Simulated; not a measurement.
# Vibrational modes of P

P (space group Cmce, No. 64), a = 3.322 Å, b = 10.197 Å and c = 4.167 Å. The arrows show how the atoms move in two of the vibrations at the zone centre; half a period later all arrows turn round. Modes computed with PBE+D3(BJ) by linear response (a plane-wave cutoff of 420 eV and 16 × 16 × 12 k-points), at the computed lattice constants.

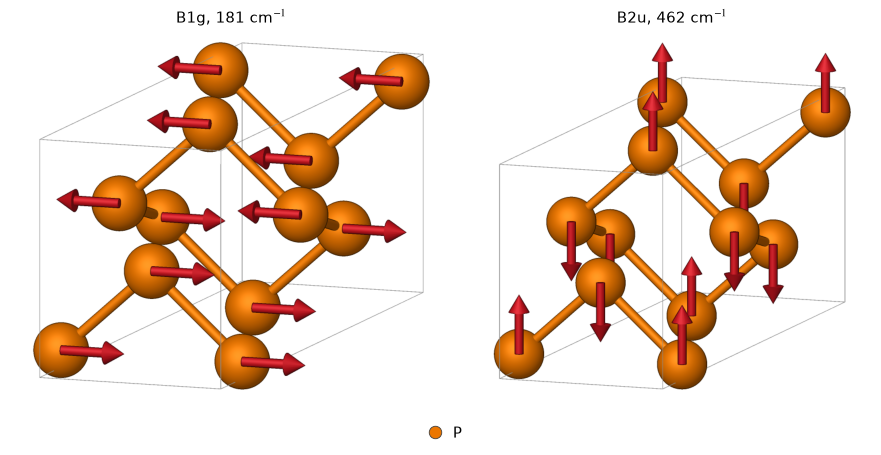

- The B1g mode at 181 cm⁻¹.
- The B2u mode at 462 cm⁻¹.

Run time: 46 s on 8 threads of Arm Neoverse V1, shared host (DFPT phonons, PBE+D3(BJ), P, 4 atoms, k-mesh 16×16×12, cutoff 420 eV).
